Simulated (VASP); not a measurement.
# The crystal structure of FeSi

FeSi (space group P2₁3, No. 198), a = 4.415 Å. This is the relaxed structure, by SCAN in VASP.

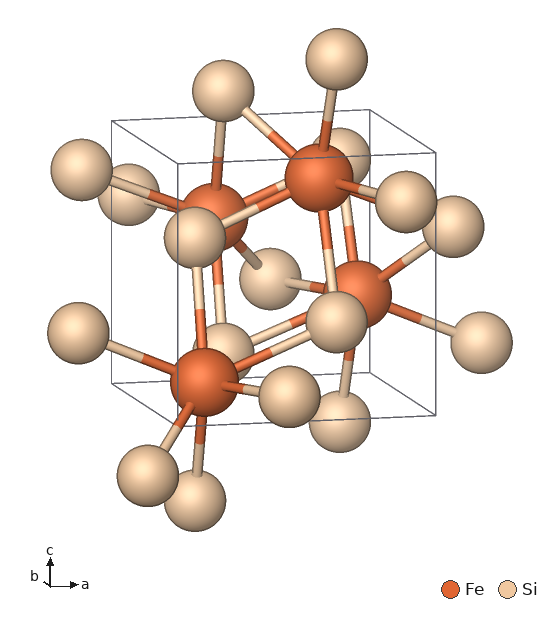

The frame is the conventional cell. Atoms beyond the cell are drawn where they complete the neighbours of those inside.

Around each Fe lie seven Si, four at 2.26–2.32 Å and three at 2.45 Å. Each Si is bound to seven Fe. The bonds link all atoms into one three-dimensional net.

The conventional cell holds 4 formula units in 86.1 Å³, which makes a density of 6.48 g/cm³. The relaxed cell's volume is 8.7 % smaller than the measured one.

Measured cost: 23 min on 4 MPI ranks of AMD EPYC 7R43 (Zen 3), shared host (VASP, cell relaxation, SCAN, spin-polarised, FeSi, 8 atoms, k-mesh 6×6×6, cutoff 400 eV).
